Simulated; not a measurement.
# The band structure of MoTe₂, by element

Two layers of MoTe₂, with a = 3.518 Å in the plane. Calculated with the PBE functional and spin–orbit coupling (a plane-wave cutoff of 420 eV and 12 × 12 × 1 k-points). The size of the dots shows how much of each state lies on each element, as shares of the weight projected on atoms.

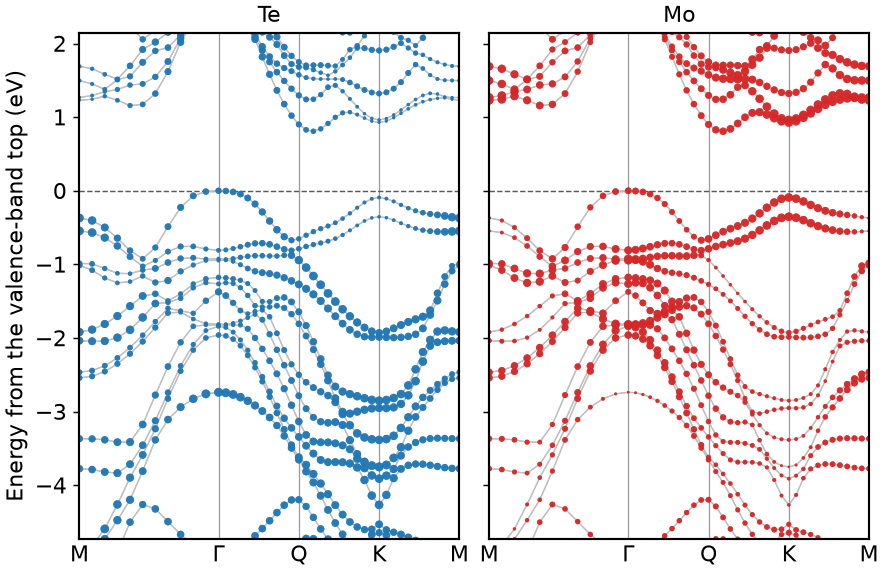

At the valence-band top, at Γ, 53 % of the weight lies on Mo and 47 % on Te. At the conduction-band bottom, between Q and K (about 18 % of the way from Q), 65 % of the weight lies on Mo and 35 % on Te. On the lines shown, the highest filled state is at Γ, the lowest empty one between Q and K (about 18 % of the way from Q). The gap between them is 0.81 eV and indirect; the smallest vertical gap is 1.02 eV, at K. Gaps from PBE tend to fall short of measured ones, often by a third or more.

Run time: 2.6 min on 4 threads of Arm Neoverse V2, shared host (SCF, fields at the nuclei and bands, PBE+D3(BJ), spin-orbit, Te2Mo, 6 atoms, k-mesh 12×12×1, cutoff 420 eV).
